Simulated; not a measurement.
System: a slab cut from Ti₂C (slab content Ti₁₀C₅), space group R-3m (No. 166).

Starting cell:
```yaml
crystal:
  lattice:
    - [1.54180, 0.89010, 4.82730]
    - [-1.54180, 0.89010, 4.82730]
    - [0.00000, -1.78030, 4.82730]
  atoms:
    - { symbol: Ti, position: [0.24530, 0.24530, 0.24530] }
    - { symbol: Ti, position: [0.75470, 0.75470, 0.75470] }
    - { symbol: C, position: [0.50000, 0.50000, 0.50000] }
```

One of the inputs:
```
crystal:
  lattice:
    - [3.083514435, 0.0, 0.0]
    - [-1.5417572175, 4.9087090377, 0.0]
    - [0.0, 0.0, 27.4617916403]
  atoms:
    - { symbol: C, position: [0.2746625176, 0.5493250353, 0.2731067258] }
    - { symbol: Ti, position: [0.9051877392, 0.8103754784, 0.2974624956] }
    - { symbol: Ti, position: [0.1934623313, 0.3869246626, 0.3443794197] }
    - { symbol: C, position: [0.8239875529, 0.6479751058, 0.3687351894] }
    - { symbol: Ti, position: [0.4545127745, 0.9090255489, 0.3930909592] }
    - { symbol: Ti, position: [0.7427873666, 0.4855747331, 0.4400078833] }
    - { symbol: C, position: [0.3733125881, 0.7466251763, 0.4643636531] }
    - { symbol: Ti, position: [0.0038378097, 0.0076756194, 0.4887194228] }
    - { symbol: Ti, position: [0.2921124018, 0.5842248036, 0.5356363469] }
    - { symbol: C, position: [0.9226376234, 0.8452752468, 0.5599921167] }
    - { symbol: Ti, position: [0.553162845, 0.1063256899, 0.5843478864] }
    - { symbol: Ti, position: [0.8414374371, 0.6828748741, 0.6312648106] }
    - { symbol: C, position: [0.4719626586, 0.9439253173, 0.6556205803] }
    - { symbol: Ti, position: [0.1024878802, 0.2049757604, 0.67997635] }
    - { symbol: Ti, position: [0.3907624723, 0.7815249446, 0.7268932742] }
basis:
  ecutwfc: 420
kpoints:
  mp_grid: { grid: [12, 7, 1] }
hamiltonian:
  xc: pbe
scf:
  occupations: { method: gaussian, width: 0.1 }
output:
  forces: true
  eigenvalues: true
  write_density: true
  write_potential: true
  elf: true
  volumetric_format: npy
relax:
  adjacent_minimum: "off"
  f_tol: 0.02
  max_steps: 60
efield:
  axis: 3
  dipole_correction: true
  ramp_width: 0.04
```

Command:
```bash
dft run input.yaml --threads 2 --pin off --max-ram 5120MiB --backend cpu --events-out ev --progress --plain --runs-dir out
```

Computed with an electronic-structure code: spacing and rumpling of the atomic planes of a slab cut from the relaxed bulk cell along the Miller plane (conventional indices), bottom to top, after all atoms relax, plane waves with PAW datasets, Γ-centred k mesh. Level: PBE, no spin polarisation.

```tsv
setting	value
space group in which the indices count	166
Miller index h	1
Miller index k	0
Miller index l	1
top plane	Ti
bottom plane	C
planes	15
surface cell	(1, 1)
slab thickness as cut	12.46 Å
vacuum	15 Å
surface area	15.14 Å²
surface a	3.084 Å
surface b	5.145 Å
surface angle	107.4 °
slab atoms	15
wave cutoff	420 eV
k mesh	12×7×1
occupations	Gaussian
smearing width	0.1 eV
boundary	dipole corrected
```

What does the calculation give for the spacing change of each pair of planes? The cases: 1–2; 2–3; 3–4; 4–5; 5–6; 6–7; 7–8; 8–9; 9–10; 10–11; 11–12; 12–13; 13–14; 14–15.

The least value, −0.265 Å, is that of 1–2, and the largest, 0.044 Å, that of 11–12.

```tsv
pair of planes	spacing change (Å)	spacing to next (Å)	content of the two planes
1–2	-0.265	0.404	C and Ti
2–3	0.036	1.324	Ti and Ti
3–4	-0.009	0.660	Ti and C
4–5	0.018	0.687	C and Ti
5–6	-0.005	1.284	Ti and Ti
6–7	-0.012	0.656	Ti and C
7–8	-0.021	0.648	C and Ti
8–9	0.021	1.310	Ti and Ti
9–10	-0.009	0.660	Ti and C
10–11	-0.010	0.659	C and Ti
11–12	0.044	1.332	Ti and Ti
12–13	-0.054	0.615	Ti and C
13–14	0.020	0.689	C and Ti
14–15	-0.186	1.103	Ti and Ti
```

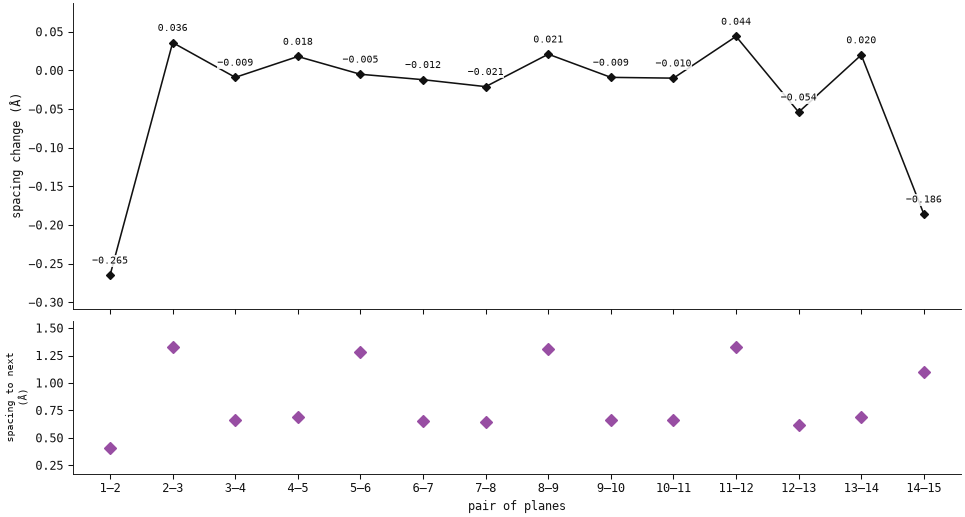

Keep in mind: k mesh lowers the symmetry; xc potential rough in thin density.

Wall times, where recorded: PBE single point (2 runs, 3 to 15 atoms), 34 s to 2.9 min each; PBE relaxation (15 atoms), 13 min. They ran on 2 threads of AMD EPYC (Zen 3) or Arm Neoverse V1. This isn't a like-for-like benchmark. The hosts were shared, and the program was a development build.
